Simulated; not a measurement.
**BH− (doublet): one geometry, many settings**

What do other methods and options give for BH− (doublet) at this geometry, and how long do they take?

The runs use an electronic-structure code, Gaussian basis; the settings change from run to run.

20 further runs of the same task are left out: 2 for a known fault of the program, 9 that didn't finish, 9 set aside as unsound or not needed.

## (1) What is computed

The geometry is a PBE0/def2-TZVPD stationary point (not a proven minimum) of the parent state, kept for this charge and spin.

2 atoms, charge -1, spin multiplicity 2.

Atoms are counted from 1 here; the program's logs count them from 0.

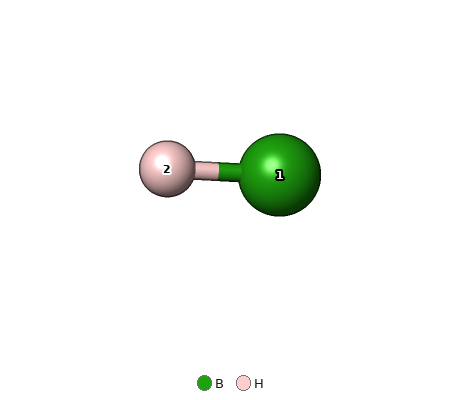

The structure; boron green, hydrogen pink; atoms are numbered from 1 in the order of the file.

## (2) CCSDT(Q)/B on ROHF/STO-3G

The input, in.yaml:

```yaml
crystal:
  periodic: [false, false, false]
  atoms:
    - {symbol: B, position_ang: [0.000000, 0.000000, 0.000000]}
    - {symbol: H, position_ang: [0.000000, 0.000000, 1.205800]}
basis:
  gaussian: {orbitals: STO-3G}
total_charge: -1
magnetization: {spin_polarized: false, initial_magnetization: 1}
correlation: {method: ccsdt_q_b, electrons: outside_noble_gas}
output: {forces: true}
```

Started as:

```sh
$ dft run in.yaml --threads 1 --pin off --events-out ev --progress --plain --max-ram 2393MiB
```

Standard output, shortened:

```text
Functional definition: HF
  name "HF"
  cite "Fock, Z. Phys. 61, 126 (1930) doi:10.1007/BF01340294"
  parent pbe
[...]
77 factors; integrals over basis functions are off by at most 3.7e-8 eV
[...]
mean field -666.58741554 eV, -24.4966356918 hartree, gradient 4.8e-6 eV, S^2 0.750000; 2 other end points of the search recorded, 0 dependent functions left out
[...]
1 core orbitals not correlated: weight in the atoms' cores, before any rotation towards them, 1.000 or more for the frozen orbitals, at most 0.000 for the correlated occupied ones
reference -666.58741554 eV, -24.4966356918 hartree; 3, 2 occupied and 2, 3 virtual orbitals, 77 factors
second order -0.52118738 eV of doubles, -0.01606710 eV of singles
cycle   1  -0.76376328 eV  change   -2.3e-1 eV  update   5.3e-2
[...]
cycle  12  -0.99976541 eV  change    1.3e-7 eV  update   7.2e-8
perturbative correction -0.00059687 eV, -0.0000219347 hartree
[...]
Total energy: -667.58777781 eV, -24.5333983274 hartree
Atom 0 at     0.000000     0.000000     0.000000 Å, force    -0.000000    -0.000000    -1.841863 eV/Å
Atom 1 at     0.000000     0.000000     1.205800 Å, force     0.000000    -0.000000     1.841863 eV/Å
Dipole moment:    -0.000000     0.000000     0.197278 e Å
```

It took 4.5 s on 1 thread of AMD EPYC, shared host.

From the report: correlation -1.0004 eV; T1 0.011; largest double amplitude 0.17.

## (3) CCSD on ROHF/cc-pVTZ-DK

The input, in.yaml:

```yaml
crystal:
  periodic: [false, false, false]
  atoms:
    - {symbol: B, position_ang: [0.000000, 0.000000, 0.000000]}
    - {symbol: H, position_ang: [0.000000, 0.000000, 1.205800]}
basis:
  gaussian: {orbitals: cc-pVTZ-DK}
total_charge: -1
magnetization: {spin_polarized: false, initial_magnetization: 1}
correlation: {method: ccsd, electrons: outside_noble_gas}
scf: {lower_state_search: off}
output: {forces: true}
```

Same command.

Standard output, shortened:

```text
Functional definition: HF
  name "HF"
  cite "Fock, Z. Phys. 61, 126 (1930) doi:10.1007/BF01340294"
  parent pbe
[...]
253 factors; integrals over basis functions are off by at most 9.1e-4 eV
[...]
mean field -683.18267455 eV, -25.1065002117 hartree, gradient 1.7e-6 eV, S^2 0.750000; 0 other end points of the search recorded, 0 dependent functions left out
1 core orbitals not correlated: weight in the atoms' cores, before any rotation towards them, 1.000 or more for the frozen orbitals, at most 0.000 for the correlated occupied ones
reference -683.18267455 eV, -25.1065002117 hartree; 3, 2 occupied and 40, 41 virtual orbitals, 253 factors
second order -2.43079221 eV of doubles, -0.05366822 eV of singles
cycle   1  -2.88481025 eV  change   -4.0e-1 eV  update   5.7e-2
[...]
cycle  12  -3.07700494 eV  change    3.0e-8 eV  update   3.3e-7
[...]
Total energy: -686.25967948 eV, -25.2195780575 hartree
Relativity: scalar
Atom 0 at     0.000000     0.000000     0.000000 Å, force    -0.000000    -0.000000    -1.134488 eV/Å
Atom 1 at     0.000000     0.000000     1.205800 Å, force     0.000000     0.000000     1.134488 eV/Å
Dipole moment:    -0.000000     0.000000     0.461756 e Å
Checks for a lower state left out: starts, cluster_reference, orbital_swaps, neighbouring_geometries, increment
```

Wall time 5.5 s (1 thread of AMD EPYC, shared host).

From the report: correlation -3.0770 eV; T1 0.020; largest double amplitude 0.10.

## (4) MRCISD+Q(5,4)/aug-cc-pVDZ

The input, in.yaml:

```yaml
crystal:
  periodic: [false, false, false]
  atoms:
    - {symbol: B, position_ang: [0.000000, 0.000000, 0.000000]}
    - {symbol: H, position_ang: [0.000000, 0.000000, 1.205800]}
basis:
  gaussian: {orbitals: aug-cc-pVDZ, point_charges: [{charge: 1.00, position_ang: [4.464, 0.322, -0.601]}]}
total_charge: -1
magnetization: {spin_polarized: false, initial_magnetization: 1}
correlation: {method: fic_mrcisd_q, electrons: all, active_space: {window: {electrons: 5, orbitals: 4}, states: [{multiplicity: 2, weights: [0.5, 1, 0.5, 0.5]}]}}
```

Launched as before.

Standard output, shortened:

```text
Functional definition: HF
  name "HF"
  cite "Fock, Z. Phys. 61, 126 (1930) doi:10.1007/BF01340294"
  parent pbe
[...]
503 factors; integrals over basis functions are off by at most 2.1e-7 eV
[...]
mean field -687.27691508 eV, -25.2569607761 hartree, gradient 2.8e-6 eV, S^2 0.750000; 6 other end points of the search recorded, 0 dependent functions left out
reference -687.27691508 eV, -25.2569607761 hartree; 4, 3 occupied and 28, 29 virtual orbitals, 503 factors
state -687.34647839 eV, -25.2595171808 hartree
state -686.60934469 eV, -25.2324280169 hartree
state -685.12023582 eV, -25.1777042753 hartree
state -684.92058126 eV, -25.1703671053 hartree
contracted CI cycle   1: correlation 0.00000000 eV, 0.0000000000 hartree, residual 1.13e1 eV
contracted CI cycle   2: correlation -2.43083995 eV, -0.0893317204 hartree, residual 2.47e0 eV
[...]
contracted CI cycle   4: correlation -2.90819806 eV, -0.1068743076 hartree, residual 3.39e-1 eV
contracted CI cycle   5: correlation -2.91290536 eV, -0.1070472977 hartree, residual 1.51e-1 eV
contracted CI cycle   6: correlation -2.91362010 eV, -0.1070735637 hartree, residual 5.78e-2 eV
contracted CI cycle   7: correlation -2.91371015 eV, -0.1070768730 hartree, residual 2.22e-2 eV
contracted CI cycle   8: correlation -2.91372169 eV, -0.1070772971 hartree, residual 8.47e-3 eV
contracted CI cycle   9: correlation -2.91372313 eV, -0.1070773502 hartree, residual 3.49e-3 eV
contracted CI cycle  10: correlation -2.91372332 eV, -0.1070773568 hartree, residual 1.55e-3 eV
contracted CI cycle  11: correlation -2.91372334 eV, -0.1070773578 hartree, residual 6.12e-4 eV
contracted CI cycle  12: correlation -2.91372334 eV, -0.1070773579 hartree, residual 1.88e-4 eV
state -684.92058126 eV, -25.1703671053 hartree; corrected -688.28362511 eV, -25.2939566875 hartree
Total energy: -689.27369526 eV, -25.3303410942 hartree
```

It took 6 s on 1 thread of AMD EPYC, shared host.

From the report: 24 determinants; active occupations (of the averaged states) 2.00, 1.55, 0.83, 0.63.

## (5) The runs in one table

```tsv
level	correlated	functions	energy (eV)	time
CCSDT(Q)/B on ROHF/STO-3G	outside noble gas	6	-667.5878	4.5 s
CCSD on ROHF/cc-pVTZ-DK	outside noble gas	44	-686.2597	5.5 s
MRCISD+Q(5,4)/aug-cc-pVDZ (mean of several states, beside a point charge)	all	32	-689.2737	6 s
```

## (6) What came out

| quantity | value |
| --- | --- |
| runs | 3 |
| quickest | CCSDT(Q)/B on ROHF/STO-3G, 4.5 s |
| slowest | MRCISD+Q(5,4)/aug-cc-pVDZ (mean of several states, beside a point charge), 6 s |

Total energies in different bases, with other cores or another treatment of relativity can't be set against each other. The times lie within a factor of two.
